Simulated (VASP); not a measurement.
# MnS with LDA: from relaxation to properties, part 2 of 5

Wanted: the relaxed cell of MnS and its properties. The cell is invented: it takes the structure of a Materials Project entry for MnSe (space group 225 there), with some of its atoms replaced by other elements, volume scaled by an estimate. It may not be a known or stable phase. The atoms of the start are displaced at random from the sites of a Fm-3m cell.

VASP 6.6.1, plane waves and PAW; the level of theory is named at each step.

Still holding for the runs below: The cell holds one magnetic atom, so no antiferromagnetic order fits into it. The k-mesh is coarse for a metal.

So far, moment of the cell, from the last line of the log (μB): step 2 (rough relaxation of the start cell) 3.78.

### 3. Relaxing cell and atoms (LDA)

This step: LDA, spin-polarised from a ferromagnetic start (one magnetic atom a cell); plane waves and PAW (Mn_pv, S) (VASP 6.6.1).

Properties are meant for the cell that this level of theory prefers, so cell and atoms are relaxed first (ISIF = 3) until forces and stress are small; EDIFFG sets the threshold.

File INCAR:

```
SYSTEM = MnS
PREC = Accurate
ENCUT = 400
EDIFF = 1E-06
NELM = 100
ISMEAR = 0
SIGMA = 0.05
LREAL = .FALSE.
ALGO = Normal
GGA = CA
NBANDS = 16
ISPIN = 2
MAGMOM = 4 0
LMAXMIX = 4
LORBIT = 11
LWAVE = .FALSE.
LCHARG = .FALSE.
IBRION = 2
NSW = 60
ISIF = 3
EDIFFG = -0.01
```

File POSCAR:

```
MnS
1.0
    0.0000000000      2.4094719900      2.4094719900
    2.4094719900      0.0000000000      2.4094719900
    2.4094719900      2.4094719900      0.0000000000
Mn S
1 1
Direct
    0.5000000000      0.5000000000      0.5000000000
    0.0000000000      0.0000000000      0.0000000000
```

File KPOINTS:

```
Automatic mesh
0
Gamma
7 7 7
0 0 0
```

Potentials, in the order of the species: Mn_pv and S (LDA family, release 64).

The cell reached was symmetrised within 0.01 Å before this step, which raises the operations from 1 to 48, which the run then keeps.

On the command line:

```
$ mpirun -np 1 vasp_std
```

Output:

```text
[... set-up lines as in an earlier step ...]
 entering main loop
       N       E                     dE             d eps       ncg     rms          rms(c)
DAV:   1     0.118585497055E+03    0.11859E+03   -0.95275E+03  1280   0.109E+03
DAV:   2    -0.120494058261E+02   -0.13063E+03   -0.12505E+03  1448   0.301E+02
DAV:   3    -0.164875575650E+02   -0.44382E+01   -0.43801E+01  1504   0.608E+01
DAV:   4    -0.165323907838E+02   -0.44833E-01   -0.44828E-01  1560   0.625E+00
DAV:   5    -0.165332107400E+02   -0.81996E-03   -0.81995E-03  1520   0.845E-01    0.149E+01
DAV:   6    -0.158130736595E+02    0.72014E+00   -0.84639E+00  1328   0.400E+01    0.110E+01
DAV:   7    -0.153863034456E+02    0.42677E+00   -0.19162E+00  1296   0.222E+01    0.608E+00
DAV:   8    -0.153750760398E+02    0.11227E-01   -0.59390E-02  1344   0.210E+00    0.320E+00
DAV:   9    -0.153714198500E+02    0.36562E-02   -0.79988E-03  1576   0.104E+00    0.416E-01
DAV:  10    -0.153716822161E+02   -0.26237E-03   -0.26751E-03  1360   0.597E-01    0.187E-01
DAV:  11    -0.153716811743E+02    0.10418E-05   -0.23304E-04  1808   0.156E-01    0.894E-02
DAV:  12    -0.153716860297E+02   -0.48554E-05   -0.47612E-05  1408   0.812E-02    0.384E-02
DAV:  13    -0.153716873576E+02   -0.13279E-05   -0.24104E-06  1128   0.134E-02    0.106E-02
DAV:  14    -0.153716873639E+02   -0.62823E-08   -0.66574E-07   672   0.922E-03
   1 F= -.15371687E+02 E0= -.15370592E+02  d E =-.153717E+02  mag=     3.4140
 curvature:   0.00 expect dE= 0.000E+00 dE for cont linesearch  0.000E+00
 trial: gam= 0.00000 g(F)=  0.108E-59 g(S)=  0.415E-01 ort = 0.000E+00 (trialstep = 0.100E+01)
 search vector abs. value=  0.415E-01
 bond charge predicted
       N       E                     dE             d eps       ncg     rms          rms(c)
DAV:   1    -0.163739378835E+02   -0.10023E+01   -0.12913E+01  1280   0.507E+01    0.939E+00
DAV:   2    -0.157644480199E+02    0.60949E+00   -0.59105E+00  1280   0.356E+01    0.783E+00
DAV:   3    -0.154039366725E+02    0.36051E+00   -0.97561E-01  1328   0.165E+01    0.214E+00
DAV:   4    -0.153867266383E+02    0.17210E-01   -0.13016E-01  1424   0.305E+00    0.116E+00
DAV:   5    -0.153845440408E+02    0.21826E-02   -0.37479E-03  1512   0.718E-01    0.607E-01
DAV:   6    -0.153834592329E+02    0.10848E-02   -0.14828E-03  1472   0.361E-01    0.296E-01
DAV:   7    -0.153829985688E+02    0.46066E-03   -0.43260E-04  1424   0.205E-01    0.653E-02
DAV:   8    -0.153830121335E+02   -0.13565E-04   -0.35611E-05  1472   0.618E-02    0.349E-02
DAV:   9    -0.153830145093E+02   -0.23758E-05   -0.60158E-06  1448   0.256E-02    0.201E-02
DAV:  10    -0.153830149437E+02   -0.43437E-06   -0.46128E-07   696   0.552E-03
   2 F= -.15383015E+02 E0= -.15381448E+02  d E =-.113276E-01  mag=     3.2201
[...]
3 F= -.15383830E+02 E0= -.15382446E+02  d E =-.121426E-01  mag=     3.3170
 curvature:  -0.17 expect dE=-0.451E-04 dE for cont linesearch -0.451E-04
 ZBRENT: interpolating
 opt :   0.7830  next Energy=   -15.383967 (dE=-0.123E-01)
 bond charge predicted
       N       E                     dE             d eps       ncg     rms          rms(c)
DAV:   1    -0.153910732327E+02   -0.72426E-02   -0.91368E-02  1280   0.439E+00    0.855E-01
DAV:   2    -0.153867726378E+02    0.43006E-02   -0.42000E-02  1280   0.317E+00    0.761E-01
DAV:   3    -0.153841758904E+02    0.25967E-02   -0.55883E-03  1296   0.123E+00    0.161E-01
DAV:   4    -0.153840319229E+02    0.14397E-03   -0.62763E-04  1376   0.152E-01    0.113E-01
DAV:   5    -0.153840062547E+02    0.25668E-04   -0.75124E-05  1496   0.107E-01    0.523E-02
DAV:   6    -0.153839996498E+02    0.66049E-05   -0.83155E-06  1488   0.259E-02    0.240E-02
DAV:   7    -0.153839977232E+02    0.19266E-05   -0.20910E-06  1456   0.117E-02    0.106E-02
DAV:   8    -0.153839976835E+02    0.39767E-07   -0.32525E-07   648   0.532E-03
   4 F= -.15383998E+02 E0= -.15382768E+02  d E =-.123103E-01  mag=     3.2826
 curvature:  -0.53 expect dE=-0.786E-05 dE for cont linesearch -0.786E-05
 trial: gam=-0.01858 g(F)=  0.632E-59 g(S)=  0.149E-04 ort = 0.786E-03 (trialstep = 0.957E+00)
 search vector abs. value=  0.544E-08
 reached required accuracy - stopping structural energy minimisation
```

The job ended after 12 s (1 MPI rank of Intel Xeon 6975P-C (Granite Rapids), shared host; peak memory 0.13 GiB).

OUTCAR, selected parts (step 3):

```text
  LATTYP: Found a face centered cubic cell.
 ALAT       =     4.8189439800

 Subroutine GETGRP returns: Found 48 space group operations
 (whereof 48 operations were pure point group operations)

The static configuration has the point symmetry O_h .

 Found     20 irreducible k-points:

   k-points           NKPTS =     20   k-points in BZ     NKDIM =     20   number of bands    NBANDS=     16

   dimension x,y,z NGX =    24 NGY =   24 NGZ =   24
   dimension x,y,z NGXF=    48 NGYF=   48 NGZF=   48

   ENCUT  =  400.0 eV  29.40 Ry    5.42 a.u.   5.56  5.56  5.56*2*pi/ulx,y,z

   NELECT =      19.0000    total number of electrons

 E-fermi :   9.6338

 spin component 1
 k-point     1 :       0.0000    0.0000    0.0000
  band No.  band energies     occupation
    ...
      8       6.7684      1.00000
      9       6.7684      1.00000
     10       7.7037      1.00000
     11       7.7037      1.00000
     12       7.7037      1.00000
     13      14.1360      0.00000
     14      19.3295      0.00000
     15      19.3295      0.00000
     16      19.3295      0.00000

 k-point     2 :       0.1429    0.0000    0.0000
  band No.  band energies     occupation
    ...
      8       6.8116      1.00000
      9       6.8116      1.00000
     10       7.6726      1.00000
     11       8.9294      1.00000
     12       8.9294      1.00000
     13      15.1221      0.00000
     14      17.8977      0.00000
     15      19.1212      0.00000
     16      19.1212      0.00000

 k-point     3 :       0.2857    0.0000    0.0000
  band No.  band energies     occupation
    ...
      6       4.6945      1.00000
      7       4.6945      1.00000
      8       7.2370      1.00000
      9       7.2370      1.00000
     10       7.8559      1.00000
     11      10.4435      0.00000
     12      10.4435      0.00000
     13      14.3912      0.00000
     14      17.4482      0.00000
     15      17.4482      0.00000
    ...

 k-point     4 :       0.4286    0.0000    0.0000
  band No.  band energies     occupation
    ...
      6       4.1531      1.00000
      7       4.1531      1.00000
      8       7.6252      1.00000
      9       7.6252      1.00000
     10       8.1533      1.00000
     11      11.5474      0.00000
     12      11.5474      0.00000
     13      13.0629      0.00000
     14      15.8378      0.00000
     15      15.8378      0.00000
    ...

  Total       -0.0143450     -0.0143450     -0.0143450      0.0000000     -0.0000000      0.0000000
  in kB       -0.8577986     -0.8577986     -0.8577986      0.0000000     -0.0000000      0.0000000
  external PRESSURE =      -0.8577986 kB  Pullay stress =       0.0000000 kB

  energy-cutoff  :      400.00
  volume of cell :       26.79
      direct lattice vectors                 reciprocal lattice vectors
    -0.000000000  2.375007559  2.375007559    -0.210525646  0.210525646  0.210525646
     2.375007559  0.000000000  2.375007559     0.210525646 -0.210525646  0.210525646
     2.375007559  2.375007559  0.000000000     0.210525646  0.210525646 -0.210525646

 POSITION                                       TOTAL-FORCE (eV/Angst)
 -----------------------------------------------------------------------------------
      2.37501      2.37501      2.37501         0.000000      0.000000     -0.000000
      2.37501      2.37501      0.00000        -0.000000     -0.000000      0.000000
 -----------------------------------------------------------------------------------
    total drift:                                0.000000     -0.000000      0.000000

  FREE ENERGIE OF THE ION-ELECTRON SYSTEM (eV)
  ---------------------------------------------------
  free  energy   TOTEN  =       -15.3839976835 eV

  energy  without entropy=      -15.3815379660  energy(sigma->0) =      -15.38276782

 total charge
# of ion       s       p       d       tot
------------------------------------------
    1        0.280   6.257   5.181  11.719
    2        1.321   2.418   0.000   3.739
--------------------------------------------------
tot          1.601   8.675   5.181  15.458

 magnetization (x)
# of ion       s       p       d       tot
------------------------------------------
    1        0.048   0.033   2.974   3.055
    2        0.017   0.030   0.000   0.047
--------------------------------------------------
tot          0.066   0.063   2.974   3.103

[... 1 part as in an earlier step ...]

[... 11 further parts left out ...]
```

CONTCAR:

```
MnS
   1.00000000000000
    -0.0000000000000000    2.3750075588055477    2.3750075588055477
     2.3750075588055477    0.0000000000000000    2.3750075588055477
     2.3750075588055477    2.3750075588055477    0.0000000000000000
  Mn              S
     1     1
Direct
     0.5000000000000000    0.5000000000000000    0.5000000000000000
     0.0000000000000000    0.0000000000000000    1.0000000000000000
```

Experiment finds antiferromagnetic order in this phase (below 150 K, arxiv:1108.4537), so this ferromagnetic run describes another state. The run keeps the 48 symmetry operations of its start, so it cannot find a distortion of lower symmetry.

The steps of the relaxation:

```csv
step,energy less that of the first step (eV),largest force (eV/Å),pressure (GPa),volume (Å³)
1,0.0000,0.0000,-4.34,27.98
2,-0.0113,0.0000,0.94,26.47
3,-0.0121,0.0000,-0.36,26.92
4,-0.0123,0.0000,-0.09,26.79
```

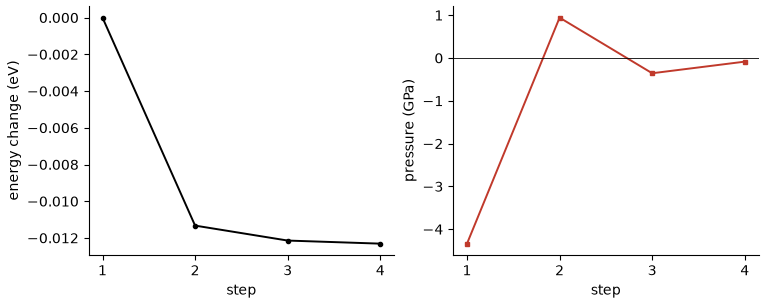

Energy and pressure along the relaxation.

```csv
"conventional cell, symmetrised",before,after,change
a (Å),4.819,4.750,-1.4 %
b (Å),4.819,4.750,-1.4 %
c (Å),4.819,4.750,-1.4 %
volume (Å³/atom),13.99,13.40,-4.2 %
```

The relaxed structure:

```xyz
2
Lattice="0.0000 2.3750 2.3750 2.3750 0.0000 2.3750 2.3750 2.3750 0.0000" Properties=species:S:1:pos:R:3 pbc="T T T"
Mn    2.3750    2.3750    2.3750
S     0.0000    0.0000    0.0000
```

Numbers from this step:

```yaml
irreducible_k_points: 20
symmetry_operations: 48
free_energy_toten: -15.38 eV
energy_at_zero_smearing: -15.38 eV
fermi_energy: 9.634 eV
pressure: -0.08578 GPa
moment_of_the_cell_from_the_last_line_of_the_log: 3.283 μB
scf_cycles_over_all_ionic_steps: 41
```

Spin moment in the PAW sphere by atom:

```csv
atom,spin moment in the PAW sphere (μB)
Mn1,3.06
S2,0.05
```

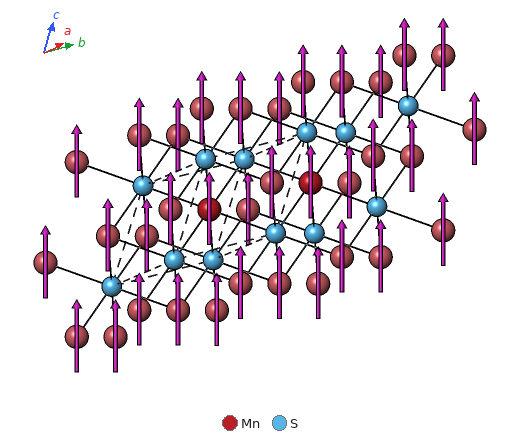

Spin moment in the PAW sphere as arrows, the longest 3.06 μB. Up and down stand for the sign. Arrows give size and sign along the axis of quantisation, drawn up and down the page. 1×2×1 cells are drawn. Some periodic images of atoms are drawn too.

It ends with forces that vanish by symmetry and a pressure of -0.09 GPa.

### 4. Second relaxation

A relaxation keeps the plane waves of the cell it began with, so it is repeated from the new cell, on a basis made for it.

INCAR is that of step 3.

File POSCAR:

```
MnS
1.0
    0.0000000000      2.3750075588      2.3750075588
    2.3750075588      0.0000000000      2.3750075588
    2.3750075588      2.3750075588      0.0000000000
Mn S
1 1
Direct
    0.5000000000      0.5000000000      0.5000000000
    0.0000000000      0.0000000000      0.0000000000
```

KPOINTS is that of step 3.

On the command line:

```
$ mpirun -np 1 vasp_std
```

Output:

```text
[... set-up lines as in an earlier step ...]
 entering main loop
       N       E                     dE             d eps       ncg     rms          rms(c)
DAV:   1     0.120821058087E+03    0.12082E+03   -0.94284E+03  1304   0.110E+03
DAV:   2    -0.119903513262E+02   -0.13281E+03   -0.12678E+03  1464   0.307E+02
DAV:   3    -0.164680059777E+02   -0.44777E+01   -0.44545E+01  1400   0.619E+01
DAV:   4    -0.165123437465E+02   -0.44338E-01   -0.44324E-01  1688   0.641E+00
DAV:   5    -0.165131349414E+02   -0.79119E-03   -0.79116E-03  1440   0.822E-01    0.159E+01
DAV:   6    -0.158448686657E+02    0.66827E+00   -0.84152E+00  1328   0.409E+01    0.110E+01
DAV:   7    -0.153995962720E+02    0.44527E+00   -0.20623E+00  1288   0.231E+01    0.618E+00
DAV:   8    -0.153817004905E+02    0.17896E-01   -0.67149E-02  1408   0.254E+00    0.338E+00
DAV:   9    -0.153794153857E+02    0.22851E-02   -0.99561E-03  1632   0.112E+00    0.571E-01
DAV:  10    -0.153790780417E+02    0.33734E-03   -0.34896E-03  1384   0.741E-01    0.204E-01
DAV:  11    -0.153791733146E+02   -0.95273E-04   -0.13316E-04  1648   0.119E-01    0.111E-01
DAV:  12    -0.153791834689E+02   -0.10154E-04   -0.42228E-05  1616   0.716E-02    0.445E-02
DAV:  13    -0.153791860408E+02   -0.25719E-05   -0.65599E-06  1392   0.267E-02    0.236E-02
DAV:  14    -0.153791871218E+02   -0.10810E-05   -0.11058E-06   864   0.137E-02    0.564E-03
DAV:  15    -0.153791872263E+02   -0.10455E-06   -0.37304E-07   712   0.539E-03
   1 F= -.15379187E+02 E0= -.15377960E+02  d E =-.153792E+02  mag=     3.2827
 curvature:   0.00 expect dE= 0.000E+00 dE for cont linesearch  0.000E+00
 trial: gam= 0.00000 g(F)=  0.239E-59 g(S)=  0.265E-04 ort = 0.000E+00 (trialstep = 0.100E+01)
 search vector abs. value=  0.265E-04
 reached required accuracy - stopping structural energy minimisation
```

Run time: 4.6 s. Hardware: 1 MPI rank; peak memory 0.13 GiB.

From OUTCAR (step 4):

```text
  LATTYP: Found a face centered cubic cell.
 ALAT       =     4.7500151176

The static configuration has the point symmetry O_h .

 Found     20 irreducible k-points:

   ENCUT  =  400.0 eV  29.40 Ry    5.42 a.u.   5.48  5.48  5.48*2*pi/ulx,y,z

   NELECT =      19.0000    total number of electrons

 E-fermi :   9.6343

 spin component 1
 k-point     1 :       0.0000    0.0000    0.0000
  band No.  band energies     occupation
    ...
      8       6.7687      1.00000
      9       6.7687      1.00000
     10       7.7038      1.00000
     11       7.7038      1.00000
     12       7.7038      1.00000
     13      14.1358      0.00000
     14      19.3298      0.00000
     15      19.3298      0.00000
     16      19.3298      0.00000

 k-point     2 :       0.1429    0.0000    0.0000
  band No.  band energies     occupation
    ...
      8       6.8121      1.00000
      9       6.8121      1.00000
     10       7.6729      1.00000
     11       8.9297      1.00000
     12       8.9297      1.00000
     13      15.1220      0.00000
     14      17.8979      0.00000
     15      19.1216      0.00000
     16      19.1216      0.00000

 k-point     3 :       0.2857    0.0000    0.0000
  band No.  band energies     occupation
    ...
      6       4.6949      1.00000
      7       4.6949      1.00000
      8       7.2377      1.00000
      9       7.2377      1.00000
     10       7.8565      1.00000
     11      10.4440      0.00000
     12      10.4440      0.00000
     13      14.3914      0.00000
     14      17.4484      0.00000
     15      17.4484      0.00000
    ...

 k-point     4 :       0.4286    0.0000    0.0000
  band No.  band energies     occupation
    ...
      6       4.1533      1.00000
      7       4.1533      1.00000
      8       7.6259      1.00000
      9       7.6259      1.00000
     10       8.1539      1.00000
     11      11.5479      0.00000
     12      11.5479      0.00000
     13      13.0630      0.00000
     14      15.8378      0.00000
     15      15.8378      0.00000
    ...

  Total       -0.0191523     -0.0191523     -0.0191523      0.0000000     -0.0000000      0.0000000
  in kB       -1.1452681     -1.1452681     -1.1452681      0.0000000     -0.0000000      0.0000000
  external PRESSURE =      -1.1452681 kB  Pullay stress =       0.0000000 kB

  energy-cutoff  :      400.00
  volume of cell :       26.79
      direct lattice vectors                 reciprocal lattice vectors
     0.000000000  2.375007559  2.375007559    -0.210525646  0.210525646  0.210525646
     2.375007559  0.000000000  2.375007559     0.210525646 -0.210525646  0.210525646
     2.375007559  2.375007559  0.000000000     0.210525646  0.210525646 -0.210525646

 POSITION                                       TOTAL-FORCE (eV/Angst)
 -----------------------------------------------------------------------------------
      2.37501      2.37501      2.37501         0.000000      0.000000     -0.000000
      0.00000      0.00000      0.00000        -0.000000     -0.000000      0.000000
 -----------------------------------------------------------------------------------
    total drift:                                0.000000     -0.000000      0.000000

  FREE ENERGIE OF THE ION-ELECTRON SYSTEM (eV)
  ---------------------------------------------------
  free  energy   TOTEN  =       -15.3791872263 eV

  energy  without entropy=      -15.3767322820  energy(sigma->0) =      -15.37795975

 total charge
# of ion       s       p       d       tot
------------------------------------------
    1        0.280   6.257   5.181  11.718
    2        1.321   2.417   0.000   3.739
--------------------------------------------------
tot          1.601   8.675   5.181  15.457

 magnetization (x)
# of ion       s       p       d       tot
------------------------------------------
    1        0.048   0.033   2.974   3.055
    2        0.017   0.030   0.000   0.047
--------------------------------------------------
tot          0.066   0.063   2.974   3.102

[... 5 parts as in an earlier step ...]

[... 10 further parts left out ...]
```

CONTCAR:

```
MnS
   1.00000000000000
     0.0000000000000000    2.3750075588000001    2.3750075588000001
     2.3750075588000001    0.0000000000000000    2.3750075588000001
     2.3750075588000001    2.3750075588000001    0.0000000000000000
  Mn              S
     1     1
Direct
     0.5000000000000000    0.5000000000000000    0.5000000000000000
     0.0000000000000000    0.0000000000000000    0.0000000000000000
```

Little changed from the start: no atom moved by 0.005 Å and no cell edge by 0.1 %.

Numbers from this step:

```yaml
pressure: -0.1145 GPa
scf_cycles_over_all_ionic_steps: 15
```

It ends with forces that vanish by symmetry and a pressure of -0.11 GPa. The volume moved by under 0.01 %: the run met its threshold at the first step.

[end of part 2 of 5]

[Lines on the potential files, build, host, timing and source positions are cut from VASP's logs without a mark.]

[Logs are printed without paths, hosts, clocks, repeated set-up lines and the standing remarks that a program may print on its own settings, such as how far it seeks lower states.]

[Hosts, paths, dates, database ids (printed as entryN), source tags and the programs' standing remarks are cut or masked in the printed files.]

[A measured line is paired with the nearest computed mode of its activity, which favours agreement.]

[In band tables of VASP the shares of atoms and orbitals are scaled to a sum of 1 inside the atoms' spheres.]
